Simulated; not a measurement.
## Run report: BaO, single-point calculation

System: BaO (32 atoms in the cell).
Method: DFT, PBE, plane waves, PAW, no spin polarisation.

The structure derives from a Materials Project entry.

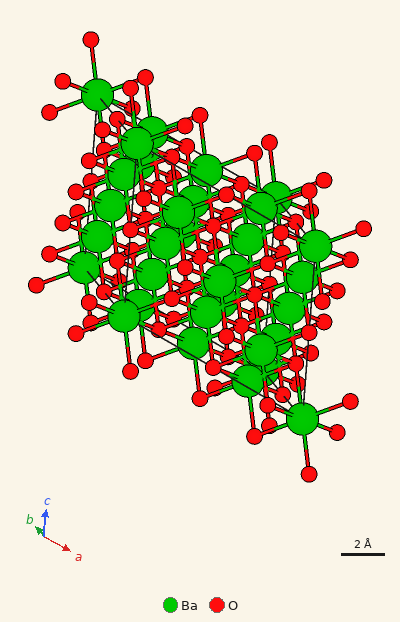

Fig. 1: The structure (ball-and-stick view of the cell of the calculation, seen slightly off an axis; bonded neighbours outside the cell are drawn too). Near neighbours in the crystal (not all of them lie inside the picture): Ba has 6 O at 2.79 Å; O has 6 Ba at 2.79 Å.

### Input
```yaml
crystal:
  lattice:
    - [5.5739975776, -5.5739975776, -5.5739975776]
    - [-5.5739975776, -5.5739975776, 5.5739975776]
    - [-5.5739975776, 5.5739975776, -5.5739975776]
  atoms:
    - { symbol: Ba, position: [0.25, 0.25, 0.5] }
    - { symbol: Ba, position: [0.25, 0.5, 0.25] }
    - { symbol: Ba, position: [0.25, 0.75, 0.0] }
    - { symbol: Ba, position: [0.0, 0.25, 0.75] }
    - { symbol: Ba, position: [0.25, 0.0, 0.75] }
    - { symbol: Ba, position: [0.0, 0.5, 0.5] }
    - { symbol: Ba, position: [0.0, 0.75, 0.25] }
    - { symbol: Ba, position: [0.75, 0.25, 0.0] }
    - { symbol: Ba, position: [1.0, 1.0, 1.0] }
    - { symbol: Ba, position: [0.75, 0.5, 0.75] }
    - { symbol: Ba, position: [0.75, 0.75, 0.5] }
    - { symbol: Ba, position: [0.5, 0.25, 0.25] }
    - { symbol: Ba, position: [0.75, 0.0, 0.25] }
    - { symbol: Ba, position: [0.5, 0.5, 0.0] }
    - { symbol: Ba, position: [0.5, 0.75, 0.75] }
    - { symbol: Ba, position: [0.5, 0.0, 0.5] }
    - { symbol: O, position: [0.25, 0.5, 0.75] }
    - { symbol: O, position: [0.25, 0.75, 0.5] }
    - { symbol: O, position: [0.25, 0.0, 0.25] }
    - { symbol: O, position: [0.0, 0.5, 0.0] }
    - { symbol: O, position: [0.25, 0.25, 0.0] }
    - { symbol: O, position: [0.0, 0.75, 0.75] }
    - { symbol: O, position: [0.0, 0.0, 0.5] }
    - { symbol: O, position: [0.75, 0.5, 0.25] }
    - { symbol: O, position: [0.0, 0.25, 0.25] }
    - { symbol: O, position: [0.75, 0.75, 0.0] }
    - { symbol: O, position: [0.75, 0.0, 0.75] }
    - { symbol: O, position: [0.5, 0.5, 0.5] }
    - { symbol: O, position: [0.75, 0.25, 0.5] }
    - { symbol: O, position: [0.5, 0.75, 0.25] }
    - { symbol: O, position: [0.5, 0.0, 0.0] }
    - { symbol: O, position: [0.5, 0.25, 0.75] }
basis:
  ecutwfc: 420
  xc_grid: 2
kpoints:
  mp_grid: { grid: [2, 2, 2], shift: [0.5, 0.5, 0.5] }
hamiltonian:
  xc: pbe
scf:
  occupations: { method: cold, width: 0.05 }
  lower_state_search: "off"
output:
  forces: true
  eigenvalues: true
  stress: true
```

Machine: 8 threads of AMD EPYC (Zen 3), 24 GiB of memory available, shared host.

Run as:
```bash
dft run input.yaml --threads 8 --pin off --max-ram 14336MiB --backend cpu --events-out ev --progress --plain --runs-dir out
```

### What the program printed
```
Engine: dft, x86_64-unknown-linux-gnu
Pseudopotentials: kind: paw
Pseudopotential: Ba, paw, valence charge 10, recommended cutoff 420 eV (normal), Ba.paw
Pseudopotential: O, paw, valence charge 6, recommended cutoff 420 eV (normal), O.paw
Functional definition: PBE
  parameter kappa = 0.804
  parameter beta = 0.06672455060314922
  exchange = pbe_x(kappa = kappa, mu = beta*pi^2/3)
  correlation = pbe_c(beta = beta)
Crystal: 32 atoms, lattice volume = 692.724 Å³
Basis set: ecut = 420 eV, 13571 PW (Γ), exchange–correlation on 144×144×144 points (8 copies of the dense FFT grid, shifted against one another)
Bands: 160, of which v1, the nominal top of the filled ones, is band 128 counted from 1 (127 counted from 0)
Symmetry: 768 space group operations
Space group: Fm-3m (ITA 225), of the structure as read, at distance tolerance 8.8e-5 Å
k-points: 2 of 8
Non-local potential: Ba, projectors of the file, l = 0: 3, l = 1: 2, l = 2: 2, l = 3: 2
Non-local potential: O, projectors of the file, l = 0: 2, l = 1: 2, l = 2: 1
PAW form: soft (Blöchl's): semilocal exchange-correlation on the pseudo side does not see the compensation charge
PAW one-centre angular grid: Ba, 194 points (default); XC on 64 Gauss nodes
PAW one-centre angular grid: O, 110 points (default); XC on 64 Gauss nodes
Initial density: superposition of atomic densities (neutral atoms: chi_scale 0, normalization atom), corrected by the library's trained network
Initial wavefunctions: pseudopotential atomic-orbital guess
Functional: x = pbe(κ = 0.804, μ = 0.2195149727645171), c = pbe(β = 0.06672455060314922)
SCF iter   1: F=—  HF=-104312.722443 eV  |F-HF|=—  |Δ(HF+E_count)|=         —  Δρ=8.10e-4  dr2=4.68e-3  ethr=1.77e-3  ⟨swp⟩=8.0  Hψ=1610  notcnv=0  defer=15
preconditioner: auto → Resta (q_TF=auto, 2.311 Å⁻¹)  ε∞=4.1  [insulator: Δε(μ)=2.395 eV  Ē_g=11.987 eV  σ=0.050 eV  W_gap=1.00  n_scr=140 (ndim 8)  ℏωp=21.1 eV  f_vac=0.000  D(μ)=0.00/eV (n_scr^D=0)  ε∞_Penn≈4.1]
SCF iter   2: F=—  HF=-104312.724507 eV  |F-HF|=—  |Δ(HF+E_count)|=   2.06e-3  S|Δr|=    0.00e0  Δρ=5.08e-4  dr2=7.46e-4  ethr=1.83e-6  ⟨swp⟩=2.5  Hψ=656  notcnv=0  defer=16
SCF iter   3: F=—  HF=-104312.725500 eV  |F-HF|=—  |Δ(HF+E_count)|=   9.93e-4  S|Δr|=    0.00e0  Δρ=2.19e-4  dr2=1.90e-4  ethr=2.92e-7  ⟨swp⟩=2.0  Hψ=429  notcnv=0
automatic band count: iteration 3 solves 148 bands in place of 160: the levels show a gap, and the empty bands left out lie too high to hold charge; the band table lists the bands solved (type scf.n_extra_bands for more)
SCF iter   4: F=—  HF=-104312.726420 eV  |F-HF|=—  |Δ(HF+E_count)|=   9.20e-4  S|Δr|=    0.00e0  Δρ=6.00e-5  dr2=1.11e-5  ethr=7.42e-8  ⟨swp⟩=2.0  Hψ=473  notcnv=0
SCF iter   5: F=—  HF=-104312.726915 eV  |F-HF|=—  |Δ(HF+E_count)|=   4.95e-4  S|Δr|=    0.00e0  Δρ=1.09e-5  dr2=4.36e-7  ethr=4.34e-9  ⟨swp⟩=2.0  Hψ=537  notcnv=0
SCF iter   6: F=-104312.726917 eV  HF=-104312.726917 eV  |F-HF|=3.92e-8  |Δ(HF+E_count)|=   2.21e-6  S|Δr|=    0.00e0  Δρ=1.19e-6  dr2=7.46e-9  ethr=3.91e-11  ⟨swp⟩=14.0  Hψ=1681  notcnv=0
SCF 1 converged in 6 iterations: F = -104312.726917 eV  dr2 = 7.46e-9
  greatest PAW one-centre occupation: 0.955 electrons in one spin orbital (limit 2), on the Ba atom at site 15 (counted from 0), in its partial waves of l = 0
```

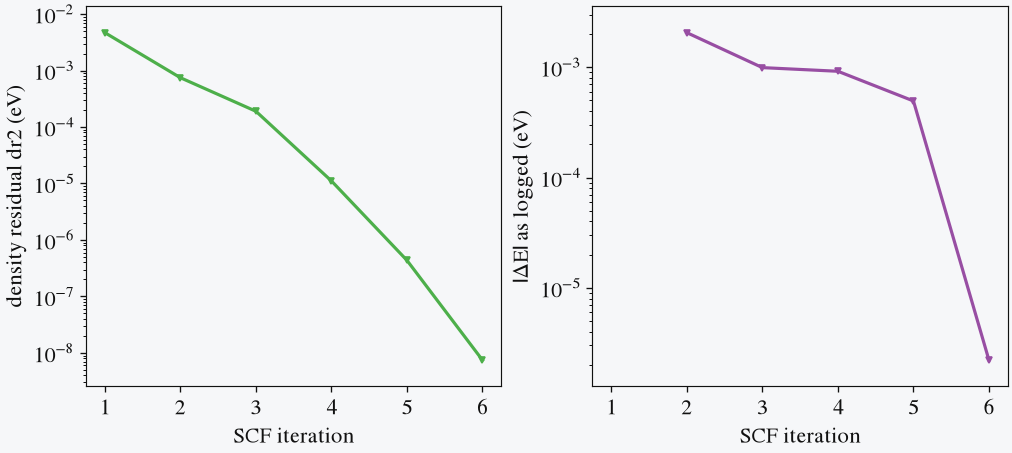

Fig. 2: Convergence of the self-consistent field: density residual dr2 and size of the energy change against the SCF iteration. The residual falls at every step.

```
SCF converged after 6 iterations
Stability not checked: this state was not tested for a lower state beside it, because cold or Methfessel-Paxton smearing, or corrected tetrahedra, fill the levels in a way that the test cannot read (fill_not_monotonic; see scf.lower_state_search)
Free energy (F): -104312.726917 eV
Harris-Foulkes:  -104312.726917 eV  (|F-HF|=3.92e-8)
Internal energy: -104312.726917 eV  (E = F + TS)
E sigma→0 (E₀):  -104312.726917 eV
Fermi energy:    9.504135 eV
Step filling:    the computed levels leave a gap of 2.4113 eV = 48.2 smearing widths at the electron count; against every level under it full and every level over it empty, smearing changes F+E_penalty+E_count by -2.67e-256 meV and its σ→0 estimate by -6.13e-252 meV
--- Per-component energies (eV) ---
  E_band       = -295.484805
  E_kinetic    = 5510.465826
  E_local      = -9121.625103  (includes V_loc(G=0)·N_el)
  E_nonlocal   = 1679.361233
  E_hartree    = 3242.681576
  E_xc         = -3900.896555
  E_vxc        = -3716.530520  (∫ρ·V_xc dr)
  E_paw        = -86133.530776  (= ΣΔE_a)
  E_vpaw       = -1132.554936  (= ΣTr[D̂ρ^β])
  E_aug_tail   = 0.037710  (compensation charges beyond the density's cutoff)
  E_ewald      = -15589.220829
  E_smearing   = 0.000000  (= −TS)
  E_closure    = -0.000000  (closes the sum)
  Σ components = -104312.726917   (vs F -104312.726917, Δ=0.00e0)
--- Forces (eV/Å), atoms counted from 1 ---
  atom   1  Ba    -0.00000000    -0.00000000     0.00000000
  atom   2  Ba    -0.00000000     0.00000000    -0.00000000
  atom   3  Ba     0.00000000     0.00000000    -0.00000000
  atom   4  Ba     0.00000000     0.00000000    -0.00000000
  atom   5  Ba    -0.00000000     0.00000000    -0.00000000
  atom   6  Ba     0.00000000    -0.00000000     0.00000000
  atom   7  Ba     0.00000000    -0.00000000     0.00000000
  atom   8  Ba     0.00000000     0.00000000    -0.00000000
  atom   9  Ba    -0.00000000     0.00000000    -0.00000000
  atom  10  Ba     0.00000000     0.00000000     0.00000000
  atom  11  Ba     0.00000000     0.00000000     0.00000000
  atom  12  Ba    -0.00000000     0.00000000     0.00000000
  atom  13  Ba    -0.00000000    -0.00000000    -0.00000000
  atom  14  Ba    -0.00000000    -0.00000000    -0.00000000
  atom  15  Ba     0.00000000     0.00000000    -0.00000000
  atom  16  Ba     0.00000000     0.00000000    -0.00000000
  atom  17  O     -0.00000000     0.00000000    -0.00000000
  atom  18  O      0.00000000     0.00000000    -0.00000000
  atom  19  O     -0.00000000     0.00000000     0.00000000
  atom  20  O      0.00000000    -0.00000000    -0.00000000
  atom  21  O      0.00000000     0.00000000     0.00000000
  atom  22  O      0.00000000    -0.00000000    -0.00000000
  atom  23  O     -0.00000000     0.00000000     0.00000000
  atom  24  O     -0.00000000     0.00000000    -0.00000000
  atom  25  O     -0.00000000     0.00000000    -0.00000000
  atom  26  O      0.00000000    -0.00000000     0.00000000
  atom  27  O     -0.00000000     0.00000000     0.00000000
  atom  28  O     -0.00000000    -0.00000000    -0.00000000
  atom  29  O     -0.00000000    -0.00000000    -0.00000000
  atom  30  O      0.00000000    -0.00000000     0.00000000
  atom  31  O     -0.00000000     0.00000000    -0.00000000
  atom  32  O     -0.00000000     0.00000000     0.00000000
  max |Σ_I F_I| component: 1.27e-25 eV/Å
--- Stress (GPa, compression-positive) ---
       -0.005129      -0.000000      -0.000000
       -0.000000      -0.005129       0.000000
       -0.000000       0.000000      -0.005129
  P = ⅓ Tr σ = -0.0051 GPa (-0.051 kbar)
--- Band table (eV) ---
  k-point 0: bands = ["-17.3684", "-17.3684", "-17.3684", "-17.3684", "-17.2153", "-17.2153", "-17.2153", "-17.2153", "-17.2153", "-17.2153", "-17.2153", "-17.2153", "-17.2153", "-17.2153", "-17.2153", "-17.2153", "-7.0601", "-7.0601", "-7.0601", "-7.0601", "-7.0601", "-7.0601", "-7.0601", "-7.0601", "-7.0601", "-7.0601", "-7.0601", "-7.0601", "-6.9657", "-6.9657", "-6.9657", "-6.9657", "-2.8507", "-2.8507", "-2.8507", "-2.8507", "-2.8507", "-2.8507", "-2.8507", "-2.8507", "-2.8507", "-2.8507", "-2.8507", "-2.8507", "-2.4226", "-2.4226", "-2.4226", "-2.4226", "-2.4226", "-2.4226", "-2.4226", "-2.4226", "-2.4226", "-2.4226", "-2.4226", "-2.4226", "-2.3824", "-2.3824", "-2.3824", "-2.3824", "-2.3824", "-2.3824", "-2.3824", "-2.3824", "-2.3824", "-2.3824", "-2.3824", "-2.3824", "-2.1619", "-2.1619", "-2.1619", "-2.1619", "-2.0977", "-2.0977", "-2.0977", "-2.0977", "-2.0977", "-2.0977", "-2.0977", "-2.0977", "7.0599", "7.0599", "7.0599", "7.0599", "7.3260", "7.3260", "7.3260", "7.3260", "7.3260", "7.3260", "7.3260", "7.3260", "7.3260", "7.3260", "7.3260", "7.3260", "7.3935", "7.3935", "7.3935", "7.3935", "7.3935", "7.3935", "7.3935", "7.3935", "7.5432", "7.5432", "7.5432", "7.5432", "7.5432", "7.5432", "7.5432", "7.5432", "7.5432", "7.5432", "7.5432", "7.5432", "7.6148", "7.6148", "7.6148", "7.6148", "7.6148", "7.6148", "7.6148", "7.6148", "7.6148", "7.6148", "7.6148", "7.6148", "11.9614", "11.9614", "11.9614", "11.9614", "11.9614", "11.9614", "11.9614", "11.9614", "11.9614", "11.9614", "11.9614", "11.9614", "12.7288", "12.7288", "12.7288", "12.7288", "14.0092", "14.0092", "14.0092", "14.0092"]
  k-point 1: bands = ["-17.4403", "-17.3088", "-17.3088", "-17.3088", "-17.3088", "-17.2493", "-17.2493", "-17.2493", "-17.2493", "-17.2269", "-17.1991", "-17.1991", "-17.1991", "-17.1991", "-17.1808", "-17.1808", "-7.2154", "-7.2154", "-7.2154", "-7.2154", "-7.0593", "-7.0593", "-7.0593", "-7.0593", "-6.9997", "-6.9997", "-6.9997", "-6.9997", "-6.8817", "-6.8817", "-6.8685", "-6.7428", "-3.3298", "-3.3298", "-3.0290", "-2.9455", "-2.9455", "-2.9455", "-2.9455", "-2.7300", "-2.7300", "-2.7072", "-2.7072", "-2.7072", "-2.7072", "-2.5144", "-2.5144", "-2.4537", "-2.4537", "-2.4537", "-2.4537", "-2.4376", "-2.4376", "-2.4376", "-2.4376", "-2.3549", "-2.3549", "-2.2801", "-2.2801", "-2.2801", "-2.2801", "-2.2336", "-2.2336", "-2.2336", "-2.2336", "-2.1752", "-2.1752", "-2.1752", "-2.1752", "-2.1577", "-2.1577", "-2.1577", "-2.1577", "-2.1381", "-2.1381", "-2.1381", "-2.1381", "-2.1240", "-2.1240", "-2.0116", "6.6445", "6.6445", "6.6445", "6.6445", "6.9522", "6.9522", "6.9522", "6.9522", "6.9676", "6.9676", "6.9676", "6.9676", "6.9997", "6.9997", "6.9997", "6.9997", "7.3243", "7.3703", "7.3703", "7.3703", "7.3703", "7.3722", "7.3722", "7.3722", "7.3722", "7.5621", "7.5621", "7.5621", "7.5621", "7.5710", "7.5710", "7.7601", "7.9224", "7.9224", "7.9266", "7.9266", "7.9266", "7.9266", "8.0655", "8.0655", "8.0655", "8.0655", "8.0769", "8.0769", "8.0946", "8.0946", "8.2628", "8.2628", "10.6741", "11.1385", "11.1385", "11.9559", "11.9559", "11.9559", "11.9559", "12.3881", "12.5190", "12.9924", "12.9924", "12.9924", "12.9924", "13.1371", "13.1371", "13.1371", "13.1371", "13.2872", "13.2872", "13.2872"]
```

### Results in brief

| quantity | value |
| --- | --- |
| outcome | converged |
| space group (tolerance 0.01 Å) | Fm-3m (225) |
| electrons treated | 256 |
| free energy | −104312.7269 eV |
| Fermi energy | 9.504 eV |
| gap on the k-point mesh | 2.41 eV |
| pressure | −0.01 GPa |
| largest force (length of the vector) | under 0.001 eV/Å |
| wall time | 2.5 s (CPU time 16 s) |
| peak memory | 1.6 GiB |

### Remarks

Settings chosen away from the usual ones: scf.lower_state_search set to off; scf.occupations.method set to cold (from gaussian); scf.occupations.width set to 0.05 (from 0.02).
